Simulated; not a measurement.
# NaF (Villiaumite, Fm-3m): converging a phonon calculation

How do the frequencies of NaF (Villiaumite, Fm-3m) move with q mesh, k mesh and cutoff?

Calculated with an electronic-structure code; DFT PBEsol, scalar-relativistic, plane waves, PAW.

## (1) Set-up

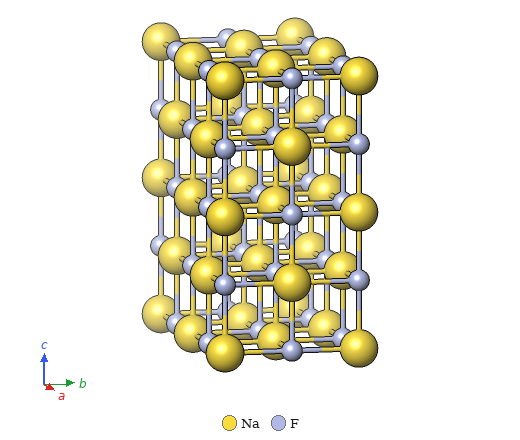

The cell as given, slightly off an axis (sodium yellow, fluorine light blue). 2×1×2 cells are drawn. This picture shows the conventional cell, with its axes. Some periodic images of atoms are drawn too.

## (2) Tight relaxation

Phonons need a cell at rest on their own settings, so the relaxation is repeated with tight tolerances on forces and stress, using the mesh and the filling of the phonon run that follows.

input.yaml reads:

```yaml
crystal:
  lattice:
    - [0.0, 2.3151008986, 2.3151008986]
    - [2.3151008986, 0.0, 2.3151008986]
    - [2.3151008986, 2.3151008986, 0.0]
  atoms:
    - { symbol: Na, position: [0.0, 0.0, 0.0] }
    - { symbol: F, position: [0.5, 0.5, 0.5] }
kpoints:
  mp_grid: { grid: [8, 8, 8] }
hamiltonian:
  xc: pbesol
scf:
  occupations: { method: fixed }
output:
  forces: true
  stress: true
  eigenvalues: true
relax:
  adjacent_minimum: "off"
  f_tol: 0.001
  max_steps: 60
  cell: { stress_tol: 0.01 }
```

Started as:

```
> dft run input.yaml --threads 4 --pin off --max-ram 7168MiB --backend cpu --events-out ev --progress --plain --runs-dir out
```

Numbers of over 12 decimals in the logs are rounded to 6 here.

The log of the run:

```text
Engine: dft, aarch64-unknown-linux-gnu
Pseudopotentials: kind: paw
Pseudopotential: Na, paw, valence charge 9, recommended cutoff 420 eV (normal), Na.paw
Pseudopotential: F, paw, valence charge 7, recommended cutoff 420 eV (normal), F.paw
Functional definition: PBEsol
  exchange = pbesol_x
  correlation = pbesol_c
Crystal: 2 atoms, lattice volume = 24.816 Å³
[...]
--- Relaxed structure (3 steps of the walk, 3 accepted, 1 SCFs on fresh bases) ---
  F+E_penalty+E_count = -2278.92242838 eV   max|allowed force component| = 1.463e-29 eV/Å   (the final SCF, on the basis selected at the relaxed cell)
  cell:  # Å, volume = 24.8001 Å³
    - [0, 2.314591, 2.314591]
    - [2.314591, 0, 2.314591]
    - [2.314591, 2.314591, 0]
  atoms:
    - { symbol: Na, position: [0, 0, 0] }
    - { symbol: F, position: [0.5, 0.5, 0.5] }
[key lines of the parts left out:]
SCF converged after 8 iterations
Free energy (F): -2278.922428 eV
Fermi energy:    0.949743 eV
P = ⅓ Tr σ = -0.0036 GPa (-0.036 kbar)
```

It took 1.2 s on 4 threads of Arm Neoverse V1, shared host; peak memory 0.27 GiB.

Little changed from the start: no atom moved by 0.005 Å and no cell edge by 0.1 %.

This step gave:

* pressure: -0.003593 GPa
* gap on the k-mesh: 6.198 eV
* volume per atom: 12.40 Å³
* direct gap on mesh: 6.198 eV

The forces vanish by symmetry and the pressure is -0.004 GPa, within the tolerances set. The cell now holds 12.40 Å³/atom.

## (3) Response at finite wavevector

Stability and thermal properties need the whole zone. Linear response on a 4×4×4 q mesh gives force constants as far as a supercell of that size would, and the tensors from the zone-centre run are typed in so that the long-range dipole term is interpolated apart.

input.yaml reads:

```yaml
crystal:
  lattice:
    - [0.0, 2.3145907857, 2.3145907857]
    - [2.3145907857, 0.0, 2.3145907857]
    - [2.3145907857, 2.3145907857, 0.0]
  atoms:
    - { symbol: Na, position: [0.0, 0.0, 0.0] }
    - { symbol: F, position: [0.5, 0.5, 0.5] }
kpoints:
  mp_grid: { grid: [8, 8, 8] }
hamiltonian:
  xc: pbesol
scf:
  occupations: { method: fixed }
output:
  eigenvalues: true
phonons:
  method: dfpt
  qmesh: [4, 4, 4]
  temperatures: { t_max: 1000, t_step: 50 }
  qpath:
    path:
      - [[0.0, 0.0, 0.0], [0.5, 0.0, 0.5], [0.625, 0.25, 0.625]]
      - [[0.375, 0.375, 0.75], [0.0, 0.0, 0.0], [0.5, 0.5, 0.5], [0.5, 0.25, 0.75], [0.5, 0.0, 0.5]]
    npoints: 10
  non_analytic_term:
    high_frequency_dielectric_tensor: [[1.895, 0.0, 0.0], [0.0, 1.895, 0.0], [0.0, 0.0, 1.895]]
    born_effective_charges:
      - { species: Na, tensor: [[1.0121, 0.0, 0.0], [0.0, 1.0121, 0.0], [0.0, 0.0, 1.0121]] }
      - { species: F, tensor: [[-1.0121, 0.0, 0.0], [0.0, -1.0121, 0.0], [0.0, 0.0, -1.0121]] }
    source: "zone-centre run at this cell"
```

The log of the run:

```text
[...]
Crystal: 2 atoms, lattice volume = 24.800 Å³
Basis set: ecut = 420 eV, 531 PW (Γ), exchange–correlation on 48×48×48 points (8 copies of the dense FFT grid, shifted against one another)
Bands: 12, of which v1, the nominal top of the filled ones, is band 8 counted from 1 (7 counted from 0)
Symmetry: 48 space group operations
k-points: 29 of 512
[...]
SCF iter   1: F=—  HF=-2278.929754 eV  |F-HF|=—  |Δ(HF+E_count)|=         —  Δρ=1.16e-2  dr2=2.02e-2  ethr=1.77e-3  ⟨swp⟩=4.6  Hψ=1695  notcnv=0  defer=54
[...]
SCF iter   8: F=-2278.922428 eV  HF=-2278.922428 eV  |F-HF|=4.55e-13  |Δ(HF+E_count)|=  3.68e-11  Δρ=3.64e-8  dr2=2.12e-13  ethr=1.00e-12  ⟨swp⟩=6.9  Hψ=1820  notcnv=0
SCF 1 converged in 8 iterations: F = -2278.922428 eV  dr2 = 2.12e-13
[...]
NSCF: frozen V_eff on 29 k-points
[...]
DFPT response loops at q = (0, 0, 0) (fractional): preconditioner auto → none (the input reference at scf.mixing.eps_inf says where Resta's filter doesn't serve); β = 0.50; Broyden in place of MSR1
[...]
SCF converged after 8 iterations
Free energy (F): -2278.922428 eV
[...]
Internal energy: -2278.922428 eV  (E = F + TS)
E sigma→0 (E₀):  -2278.922428 eV
Fermi energy:    0.949745 eV
[...]
--- Band table (eV; the first three rows and the last of 29) ---
  k-point 0: bands = [... 4 lower, -17.8125, 0.9497, 0.9497, 0.9497, 7.1479, 19.8042, 19.8042, 19.8042]
  k-point 1: bands = [... 4 lower, -17.6043, 0.6480, 0.9114, 0.9114, 7.6980, 18.0322, 20.0452, 20.0452]
  k-point 2: bands = [... 4 lower, -17.3296, 0.0360, 0.8195, 0.8195, 9.0182, 15.9429, 20.5813, 20.5813]
  k-point 28: bands = [... 4 lower, -17.3675, 0.0591, 0.0591, 0.3693, 14.0096, 14.0096, 16.1365, 17.7651]
--- Phonons (Γ-DFPT): 2 representative perturbations + reference (Σ response iterations 7) ---
  ASR residual: 1.918e-5 → 0.000e0 eV/Å²; symmetrization residual: 1.020e-6 eV/Å²
  ASR residual per site (eV/Å²): 1.92e-5 3.45e-6
  Γ frequencies (cm⁻¹): 0.00 0.00 0.00 239.34 239.34 239.34
--- Phonons (arbitrary-q DFPT): 8 irreducible q on the 4×4×4 mesh ---
  q = [0.0000, 0.0000, 0.0000] (star 1, of the zone-centre solve; hermiticity 9.31e-7, symmetrization 1.35e-12): -0.00 0.00 0.00 239.34 239.34 239.34
  q = [0.0000, 0.0000, 0.2500] (star 8, 2 solved perturbations on 288 of 512 k-point pairs; hermiticity 6.75e-7, symmetrization 5.06e-13): 104.97 104.97 165.89 227.05 227.05 376.35
[...]
q = [0.0000, 0.2500, 0.2500] (star 6, 4 solved perturbations in 528 linear systems a pass and spin channel, the states on 164 of 512 k-point pairs; hermiticity 4.87e-7, symmetrization 1.84e-13): 100.38 100.38 192.14 246.50 246.50 339.90
[...]
sum rule: each row above includes the acoustic sum rule's correction from the zone centre's row sums; it moved no ω² by more than (0.48 cm⁻¹)²
  mesh force constants: q→R imaginary residual 3.25e-18; ASR residual 1.918e-5 → 0.000e0 eV/Å²; symmetrization residual 3.109e-15 eV/Å²
  interpolated dispersion: 63 rows × 6 modes
  density of states and harmonic sums: on the 24×24×24 q-mesh, interpolated from the force constants of a 4×4×4 supercell (with the dipole–dipole term of supplied tensors)
  largest difference from the sums on the solved wave vectors: F 1.06e-2 eV, S 1.47e-5 and C_V 4.00e-6 eV/K
  zero-point energy: 0.081159 eV/cell   skipped modes (ω ≤ 0): 3   left out of the sums: 3.62e-5 of the cell's modes: C_V's classical limit lies that fraction below 3 k_B per atom; for a crystal, a wire or a layer, F and S can be off by more, and a phonons.interpolated_qmesh denser along its periods is the remedy for the sampling
```

Elapsed: 33 s, on 4 threads; peak memory 0.6 GiB.

The column dr2 measures how far the density is from self-consistency, as an energy; F and HF (Harris–Foulkes) agree once it is small.

Numbers from this step:

| Property | Result |
| --- | --- |
| sum-rule residual before enforcement | 1.92e-5 eV/Å² |
| lowest frequency on the path | 0 cm⁻¹ |
| point group | m-3m |
| highest frequency on the path or at a solved wavevector | 400.5 cm⁻¹ |
| mean frequency | 218.2 cm⁻¹ |
| Debye temperature (second moment) | 422 K |
| logarithmic mean frequency | 208 cm⁻¹ |
| highest optical mode at the zone centre (no LO-TO term) | 239.3 cm⁻¹ |
| lowest optical zone-centre mode | 239.3 cm⁻¹ |
| lowest mode on the q mesh (acoustic modes at Γ apart) | 100.4 cm⁻¹ |
| zero-point energy per atom | 40.58 meV |
| heat capacity at 300 K | 22.66 J/(mol atoms K) |
| vibrational entropy at 300 K | 26.19 J/(mol atoms K) |

Frequencies (cm⁻¹) solved at each irreducible wavevector; negative means imaginary. Frequencies by wavevector, by row:

| q in reciprocal lattice units | star | mode 1 | mode 2 | mode 3 | mode 4 | mode 5 | mode 6 |
| --- | --- | --- | --- | --- | --- | --- | --- |
| 0 0 0 | 1 | 0 | 0 | 0 | 239.3 | 239.3 | 239.3 |
| 0 0 0.25 | 8 | 105 | 105 | 165.9 | 227.1 | 227.1 | 376.4 |
| 0 0 -0.5 | 4 | 173 | 173 | 194.6 | 194.6 | 295.8 | 301.6 |
| 0 0.25 0.25 | 6 | 100.4 | 100.4 | 192.1 | 246.5 | 246.5 | 339.9 |
| 0 0.25 -0.5 | 24 | 148.1 | 191.2 | 226.3 | 232.7 | 252.9 | 293.8 |
| 0 0.25 -0.25 | 12 | 164.3 | 170.2 | 197.2 | 226.3 | 255.3 | 316.7 |
| 0 -0.5 -0.5 | 3 | 141.2 | 141.2 | 252 | 253.6 | 253.6 | 280.7 |
| 0.25 -0.5 -0.25 | 6 | 203.3 | 208.3 | 208.3 | 226.2 | 264.7 | 264.7 |

Interpolated from a 4×4×4 q mesh, with the LO-TO term (at Γ the limit along the path; where Γ stands inside the path, tables give the limit on arrival). The phonon branches at the labelled points (cm⁻¹):

| point | branch 1 | branch 2 | branch 3 | branch 4 | branch 5 | branch 6 |
| --- | --- | --- | --- | --- | --- | --- |
| Γ | 0 | 0 | 0 | 239 | 239 | 400 |
| X | 141 | 141 | 252 | 254 | 254 | 281 |
| U | 156 | 212 | 230 | 234 | 260 | 270 |
| jump to K | 156 | 212 | 230 | 234 | 260 | 270 |
| Γ | 0 | 0 | 0 | 239 | 239 | 400 |
| L | 173 | 173 | 195 | 195 | 296 | 302 |
| W | 203 | 208 | 208 | 226 | 265 | 265 |
| X | 141 | 141 | 252 | 254 | 254 | 281 |

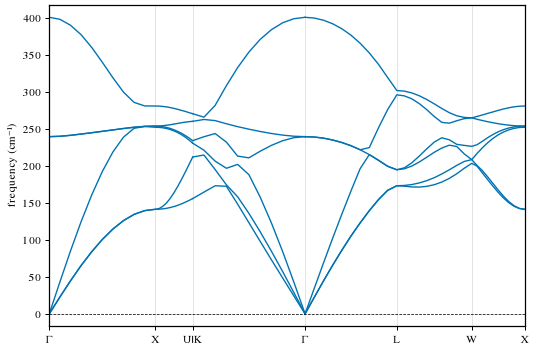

Phonon branches along the path.

Symmetry leaves 8 wavevectors to solve. The lowest mode among them, the acoustic zeros apart, lies at q = (0, 0.25, 0.25) and is real, 100 cm⁻¹.

## (4) Another q mesh, q mesh 2×2×2

The q mesh is changed to 2×2×2, to see how far the force constants must reach.

Changes to input.yaml since step 3:

```diff
@@ -18,3 +18,3 @@
   method: dfpt
-  qmesh: [4, 4, 4]
+  qmesh: [2, 2, 2]
   temperatures: { t_max: 1000, t_step: 50 }
```

The log of the run:

```text
[...]
Crystal: 2 atoms, lattice volume = 24.800 Å³
Basis set: ecut = 420 eV, 531 PW (Γ), exchange–correlation on 48×48×48 points (8 copies of the dense FFT grid, shifted against one another)
Bands: 12, of which v1, the nominal top of the filled ones, is band 8 counted from 1 (7 counted from 0)
Symmetry: 48 space group operations
k-points: 29 of 512
[...]
SCF iter   1: F=—  HF=-2278.929754 eV  |F-HF|=—  |Δ(HF+E_count)|=         —  Δρ=1.16e-2  dr2=2.02e-2  ethr=1.77e-3  ⟨swp⟩=4.6  Hψ=1695  notcnv=0  defer=54
[...]
SCF iter   8: F=-2278.922428 eV  HF=-2278.922428 eV  |F-HF|=4.55e-13  |Δ(HF+E_count)|=  3.68e-11  Δρ=3.64e-8  dr2=2.12e-13  ethr=1.00e-12  ⟨swp⟩=6.9  Hψ=1820  notcnv=0
SCF 1 converged in 8 iterations: F = -2278.922428 eV  dr2 = 2.12e-13
[...]
SCF converged after 8 iterations
Free energy (F): -2278.922428 eV
[...]
Internal energy: -2278.922428 eV  (E = F + TS)
E sigma→0 (E₀):  -2278.922428 eV
Fermi energy:    0.949745 eV
[...]
--- Band table (eV; the first three rows and the last of 29) ---
  k-point 0: bands = [... 4 lower, -17.8125, 0.9497, 0.9497, 0.9497, 7.1479, 19.8042, 19.8042, 19.8042]
  k-point 1: bands = [... 4 lower, -17.6043, 0.6480, 0.9114, 0.9114, 7.6980, 18.0322, 20.0452, 20.0452]
  k-point 2: bands = [... 4 lower, -17.3296, 0.0360, 0.8195, 0.8195, 9.0182, 15.9429, 20.5813, 20.5813]
  k-point 28: bands = [... 4 lower, -17.3675, 0.0591, 0.0591, 0.3693, 14.0096, 14.0096, 16.1365, 17.7651]
[...]
ASR residual: 1.918e-5 → 0.000e0 eV/Å²; symmetrization residual: 1.020e-6 eV/Å²
  ASR residual per site (eV/Å²): 1.92e-5 3.45e-6
  Γ frequencies (cm⁻¹): 0.00 0.00 0.00 239.34 239.34 239.34
--- Phonons (arbitrary-q DFPT): 3 irreducible q on the 2×2×2 mesh ---
[...]
interpolated dispersion: 63 rows × 6 modes
[...]
```

Elapsed: 6.1 s, on 4 threads; peak memory 0.4 GiB.

Numbers from this step:

| Item | Value |
| --- | --- |
| mean frequency | 217.8 cm⁻¹ |
| Debye temperature (second moment) | 421 K |
| logarithmic mean frequency | 207.7 cm⁻¹ |
| lowest mode on the q mesh (acoustic modes at Γ apart) | 141.2 cm⁻¹ |
| zero-point energy per atom | 40.51 meV |
| vibrational entropy at 300 K | 26.22 J/(mol atoms K) |

Frequencies (cm⁻¹) solved at each irreducible wavevector; negative means imaginary. Frequencies by wavevector, by row:

| q in reciprocal lattice units | star | mode 1 | mode 2 | mode 3 | mode 4 | mode 5 | mode 6 |
| --- | --- | --- | --- | --- | --- | --- | --- |
| 0 0 0 | 1 | 0 | 0 | 0 | 239.3 | 239.3 | 239.3 |
| 0 0 -0.5 | 4 | 173 | 173 | 194.6 | 194.6 | 295.8 | 301.6 |
| 0 -0.5 -0.5 | 3 | 141.2 | 141.2 | 252 | 253.6 | 253.6 | 280.7 |

Interpolated from a 2×2×2 q mesh, rough between the solved points, with the LO-TO term (at Γ the limit along the path; where Γ stands inside the path, tables give the limit on arrival). The phonon branches at the labelled points (cm⁻¹):

| point | branch 1 | branch 2 | branch 3 | branch 4 | branch 5 | branch 6 |
| --- | --- | --- | --- | --- | --- | --- |
| Γ | 0 | 0 | 0 | 239 | 239 | 400 |
| X | 141 | 141 | 252 | 254 | 254 | 281 |
| U | 152 | 211 | 228 | 235 | 257 | 270 |
| jump to K | 152 | 211 | 228 | 235 | 257 | 270 |
| Γ | 0 | 0 | 0 | 239 | 239 | 400 |
| L | 173 | 173 | 195 | 195 | 296 | 302 |
| W | 203 | 205 | 205 | 222 | 265 | 265 |
| X | 141 | 141 | 252 | 254 | 254 | 281 |

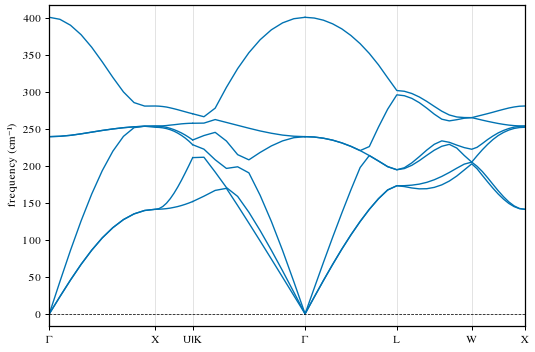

Phonon branches along the path.

The mean frequency is 217.8 cm⁻¹, -0.4 cm⁻¹ against the base run.

The highest branch reaches 400 cm⁻¹ on this path, at Γ. No branch goes imaginary on this path.

## (5) Another q mesh, k-mesh 9×9×9, q mesh 3×3×3

The q mesh is changed to 3×3×3, to see how far the force constants must reach; the k mesh is 9×9×9, against 8×8×8 in the base run, so that the q mesh divides it.

Changes to input.yaml since step 4:

```diff
@@ -9,3 +9,3 @@
 kpoints:
-  mp_grid: { grid: [8, 8, 8] }
+  mp_grid: { grid: [9, 9, 9] }
 hamiltonian:
@@ -18,3 +18,3 @@
   method: dfpt
-  qmesh: [2, 2, 2]
+  qmesh: [3, 3, 3]
   temperatures: { t_max: 1000, t_step: 50 }
```

The log of the run:

```text
[...]
Crystal: 2 atoms, lattice volume = 24.800 Å³
Basis set: ecut = 420 eV, 531 PW (Γ), exchange–correlation on 48×48×48 points (8 copies of the dense FFT grid, shifted against one another)
Bands: 12, of which v1, the nominal top of the filled ones, is band 8 counted from 1 (7 counted from 0)
Symmetry: 48 space group operations
k-points: 35 of 729
[...]
k-point 34: bands = [... 4 lower, -17.3539, -0.0680, 0.1541, 0.4245, 13.6126, 14.0603, 16.3615, 18.1190]
[...]
ASR residual: 1.875e-5 → 0.000e0 eV/Å²; symmetrization residual: 1.281e-6 eV/Å²
  ASR residual per site (eV/Å²): 1.87e-5 3.02e-6
  Γ frequencies (cm⁻¹): 0.00 0.00 0.00 239.34 239.34 239.34
--- Phonons (arbitrary-q DFPT): 4 irreducible q on the 3×3×3 mesh ---
[...]
interpolated dispersion: 63 rows × 6 modes
[...]
[key lines of the parts left out:]
SCF converged after 8 iterations
Free energy (F): -2278.922370 eV
Fermi energy:    0.949722 eV
```

The job ended after 20 s (4 threads; peak memory 0.55 GiB).

The mean frequency is 218.1 cm⁻¹, -0.1 cm⁻¹ against the base run, whose k mesh differs too.

## (6) Another q mesh, k-mesh 12×12×12, q mesh 6×6×6

The q mesh is changed to 6×6×6, to see how far the force constants must reach; the k mesh is 12×12×12, against 8×8×8 in the base run, so that the q mesh divides it.

Changes to input.yaml since step 5:

```diff
@@ -9,3 +9,3 @@
 kpoints:
-  mp_grid: { grid: [9, 9, 9] }
+  mp_grid: { grid: [12, 12, 12] }
 hamiltonian:
@@ -18,3 +18,3 @@
   method: dfpt
-  qmesh: [3, 3, 3]
+  qmesh: [6, 6, 6]
   temperatures: { t_max: 1000, t_step: 50 }
```

The log of the run:

```text
[...]
Crystal: 2 atoms, lattice volume = 24.800 Å³
Basis set: ecut = 420 eV, 531 PW (Γ), exchange–correlation on 48×48×48 points (8 copies of the dense FFT grid, shifted against one another)
Bands: 12, of which v1, the nominal top of the filled ones, is band 8 counted from 1 (7 counted from 0)
Symmetry: 48 space group operations
k-points: 72 of 1728
[...]
k-point 71: bands = [... 4 lower, -17.3675, 0.0591, 0.0591, 0.3693, 14.0096, 14.0096, 16.1365, 17.7651]
[...]
ASR residual: 1.607e-5 → 0.000e0 eV/Å²; symmetrization residual: 1.313e-6 eV/Å²
  ASR residual per site (eV/Å²): 1.61e-5 9.96e-6
  Γ frequencies (cm⁻¹): 0.00 0.00 0.00 239.34 239.34 239.34
--- Phonons (arbitrary-q DFPT): 16 irreducible q on the 6×6×6 mesh ---
[...]
interpolated dispersion: 63 rows × 6 modes
[...]
[key lines of the parts left out:]
SCF converged after 8 iterations
Free energy (F): -2278.922385 eV
Fermi energy:    0.949729 eV
```

Run time: 5.1 min. Hardware: 4 threads; peak memory 1.3 GiB; 20 min of CPU time.

Frequencies (cm⁻¹) solved at each irreducible wavevector; negative means imaginary. Frequencies by wavevector, by row:

| q in reciprocal lattice units | star | mode 1 | mode 2 | mode 3 | mode 4 | mode 5 | mode 6 |
| --- | --- | --- | --- | --- | --- | --- | --- |
| 0 0 0 | 1 | 0 | 0 | 0 | 239.3 | 239.3 | 239.3 |
| 0 0 0.1667 | 8 | 72.1 | 72.1 | 112.6 | 234 | 234 | 389.9 |
| 0 0 0.3333 | 8 | 134.4 | 134.4 | 215.4 | 217.1 | 217.1 | 356.9 |
| 0 0 -0.5 | 4 | 173 | 173 | 194.6 | 194.6 | 295.8 | 301.6 |
| 0 0.1667 0.1667 | 6 | 71.2 | 71.2 | 136.8 | 242.9 | 242.9 | 371.4 |
| 0 0.1667 0.3333 | 24 | 114 | 132.1 | 201.6 | 230.7 | 238.9 | 344.7 |
| 0 0.1667 -0.5 | 24 | 155.5 | 188.5 | 214.2 | 218.5 | 262.4 | 303.9 |
| 0 0.1667 -0.3333 | 24 | 161.8 | 170.8 | 196.6 | 239.4 | 242.4 | 319.6 |
| 0 0.1667 -0.1667 | 12 | 108.9 | 122.2 | 172 | 216.6 | 246.9 | 363.6 |
| 0 0.3333 0.3333 | 6 | 122.6 | 122.6 | 232.8 | 250.1 | 250.1 | 305.8 |
| 0 0.3333 -0.5 | 24 | 143.7 | 172.3 | 238.7 | 243.9 | 257.9 | 282.1 |
| 0 0.3333 -0.3333 | 12 | 164.8 | 212.3 | 219.4 | 241.3 | 263.1 | 265.2 |
| 0 -0.5 -0.5 | 3 | 141.2 | 141.2 | 252 | 253.6 | 253.6 | 280.7 |
| 0.1667 0.3333 -0.5 | 24 | 158.9 | 164.2 | 212.8 | 238.4 | 254.9 | 303.6 |
| 0.1667 0.3333 -0.3333 | 24 | 180.9 | 192.3 | 227.1 | 237.1 | 256.9 | 273.3 |
| 0.1667 -0.5 -0.3333 | 12 | 178.4 | 182 | 232.9 | 239.5 | 258.9 | 271.4 |

The mean frequency is 218.2 cm⁻¹, +0.0 cm⁻¹ against the base run, whose k mesh differs too.

(Continued in part 2 of 3.)

[Logs are printed without paths, hosts, clocks, repeated set-up lines and the standing remarks that a program may print on its own settings, such as how far it seeks lower states.]

[Hosts, paths, dates, database ids (printed as entryN), source tags and the programs' standing remarks are cut or masked in the printed files.]
